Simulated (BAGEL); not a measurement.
# HF/3-21G (density fitting with cc-pvqz-jkfit) run of CBrF3 (bromofluoroform)

Aim: the vertical singlet–triplet gap of CBrF3 (bromofluoroform) at HF/3-21G (density fitting with cc-pvqz-jkfit), from 2 runs. 

The results are computed with BAGEL 1.2.2.

8 further runs of the same task are left out: 8 that didn't finish.

**Measured values to compare with.**

From NIST CCCBDB, for the gas: dipole moment 0.64 D.

How close the calculation comes is told below.

**1. The molecule**

CBrF3 has 5 atoms, charge 0, and is taken as a singlet. SMILES: `FC(F)(F)Br`. The shape is that of a PBE0-D4/def2-TZVP optimisation.

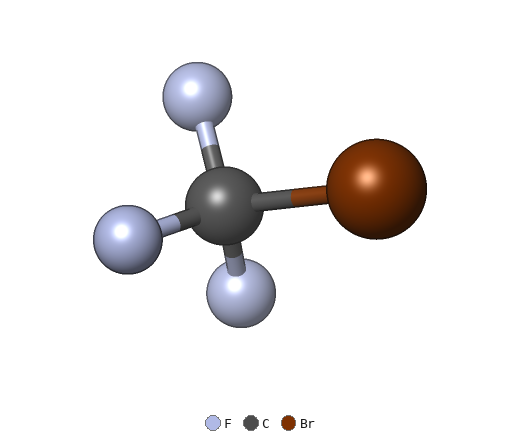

The structure, seen from a chosen angle (fluorine light blue, carbon dark grey, bromine brown).

**2. The energy at HF/3-21G (density fitting with cc-pvqz-jkfit)**

Input file job.json:

```json
{ "bagel": [

{
  "title": "molecule",
  "basis": "3-21g",
  "df_basis": "cc-pvqz-jkfit",
  "angstrom": true,
  "geometry": [
    { "atom": "F", "xyz": [    0.037000,    0.053990,    1.362470 ] },
    { "atom": "C", "xyz": [    0.040800,   -0.093400,    0.049910 ] },
    { "atom": "F", "xyz": [   -0.703820,   -1.138350,   -0.263400 ] },
    { "atom": "F", "xyz": [    1.279480,   -0.318030,   -0.349770 ] },
    { "atom": "Br", "xyz": [   -0.653460,    1.495800,   -0.799190 ] }
  ]
},
{
  "title": "hf"
},
{
  "title": "print",
  "file": "orbitals.molden",
  "orbitals": true
}

]}
```

Command:

```
$ BAGEL_NUM_THREADS=1 BAGEL job.json > job.out
```

The log of the run:

```text
* using 1 threads per process

  ===============================================================
  ===============================================================

  *** Geometry ***

  { "atom" : "F", "xyz" : [      0.069920,      0.102026,      2.574695 ] },
  { "atom" : "C", "xyz" : [      0.077101,     -0.176500,      0.094316 ] },
  { "atom" : "F", "xyz" : [     -1.330027,     -2.151170,     -0.497754 ] },
  { "atom" : "F", "xyz" : [      2.417867,     -0.600990,     -0.660970 ] },
  { "atom" : "Br", "xyz" : [     -1.234860,      2.826652,     -1.510250 ] },

  Number of auxiliary basis functions:      642

  Since a DF basis is specified, we compute 2- and 3-index integrals:
    o Being stored without compression. Storage requirement is 0.017 GB

  Number of basis functions:       58
  Number of electrons      :       68

    * METHOD: MOLECULE                             0.36

  *** RHF ***

  === Nuclear Repulsion ===
   368.3213080791

      * DIIS with orbital gradients will be used.

  === RHF iteration (3-21g) ===
      0      -2894.16861488          0.02948572           0.10
      1      -2894.32680517          0.01827968           0.09
      2      -2894.39846884          0.00100191           0.09
      3      -2894.39921757          0.00017421           0.09
      4      -2894.39924114          0.00005661           0.09
      5      -2894.39924287          0.00001022           0.09
      6      -2894.39924294          0.00000144           0.09
      7      -2894.39924295          0.00000032           0.09
      8      -2894.39924295          0.00000010           0.09
      9      -2894.39924295          0.00000003           0.09
     10      -2894.39924295          0.00000001           0.10
    * SCF iteration converged.

    * Permanent dipole moment:
           (    0.117280,    -0.268446,     0.143426) a.u.

    * METHOD: HF                                   1.19

    * METHOD: PRINT                                0.01

  ===============================================================
```

Run time: 1.7 s. Hardware: 1 thread of Arm Neoverse V1, shared host; peak memory 0.11 GiB.

**3. The triplet**

Input file job.json:

```json
{ "bagel": [

{
  "title": "molecule",
  "basis": "3-21g",
  "df_basis": "cc-pvqz-jkfit",
  "angstrom": true,
  "geometry": [
    { "atom": "F", "xyz": [       0.037000,       0.053990,       1.362470 ] },
    { "atom": "C", "xyz": [       0.040800,      -0.093400,       0.049910 ] },
    { "atom": "F", "xyz": [      -0.703820,      -1.138350,      -0.263400 ] },
    { "atom": "F", "xyz": [       1.279480,      -0.318030,      -0.349770 ] },
    { "atom": "Br", "xyz": [      -0.653460,       1.495800,      -0.799190 ] }
  ]
},

{ "title": "uhf", "nopen": 2 },

{ "title": "print", "file": "orbitals.molden", "orbitals": true }

]}
```

Command:

```
$ BAGEL_NUM_THREADS=1 BAGEL job.json > job.out
```

The log of the run:

```text
* using 1 threads per process

  ===============================================================
  ===============================================================

  *** Geometry ***

  { "atom" : "F", "xyz" : [      0.069920,      0.102026,      2.574695 ] },
  { "atom" : "C", "xyz" : [      0.077101,     -0.176500,      0.094316 ] },
  { "atom" : "F", "xyz" : [     -1.330027,     -2.151170,     -0.497754 ] },
  { "atom" : "F", "xyz" : [      2.417867,     -0.600990,     -0.660970 ] },
  { "atom" : "Br", "xyz" : [     -1.234860,      2.826652,     -1.510250 ] },

  Number of auxiliary basis functions:      642

  Since a DF basis is specified, we compute 2- and 3-index integrals:
    o Being stored without compression. Storage requirement is 0.017 GB

  Number of basis functions:       58
  Number of electrons      :       68

    * METHOD: MOLECULE                             0.36

  *** Open-shell HF ***

  === Nuclear Repulsion ===
   368.3213080791

      * DIIS with orbital gradients will be used.

  === UHF iteration (3-21g) ===
      0      -2894.00122897          0.04998424           0.20
      1      -2894.13872512          0.02983005           0.19
      2      -2894.17692048          0.01622332           0.21
      3      -2894.19195328          0.00120562           0.20
      4      -2894.19305220          0.00027667           0.20
      5      -2894.19314940          0.00009585           0.21
      6      -2894.19317861          0.00002344           0.21
      7      -2894.19318220          0.00001185           0.21
      8      -2894.19318328          0.00000625           0.21
      9      -2894.19318378          0.00000255           0.21
     10      -2894.19318386          0.00000111           0.21
     11      -2894.19318386          0.00000056           0.21
     12      -2894.19318387          0.00000025           0.21
     13      -2894.19318387          0.00000012           0.21
     14      -2894.19318387          0.00000008           0.20
     15      -2894.19318387          0.00000006           0.21
     16      -2894.19318387          0.00000004           0.20
     17      -2894.19318387          0.00000002           0.21
     18      -2894.19318387          0.00000001           0.20
     19      -2894.19318387          0.00000001           0.19
    * SCF iteration converged.

    * S^2 (UHF) is 2.0057

    * Permanent dipole moment:
           (    0.352888,    -0.813032,     0.434156) a.u.

    * METHOD: UHF                                  4.28

    * METHOD: PRINT                                0.01

  ===============================================================
```

It took 4.8 s on 1 thread of Arm Neoverse V1, shared host; peak memory 0.11 GiB.

**4. Summary of results**

Level: HF/3-21G (density fitting with cc-pvqz-jkfit).

| quantity | value |
| --- | --- |
| singlet: total energy | -2894.39924 Eh |
| singlet: dipole moment | 0.83 D |
| singlet: HOMO energy | -12.35 eV |
| singlet: LUMO energy | 3.48 eV |
| singlet: HOMO–LUMO gap | 15.83 eV |
| triplet: total energy | -2894.19318 Eh |
| triplet: dipole moment | 2.51 D |
| triplet: ⟨S²⟩ | 2.006 |
| vertical energy of the triplet above the singlet | 5.607 eV |

What this shows: At this shape the triplet lies 5.61 eV (541 kJ/mol) above the singlet. At HF/3-21G: Experiment gives 0.64 D for the dipole moment (NIST CCCBDB), so the computed value is 0.19 D (30 %) too high.
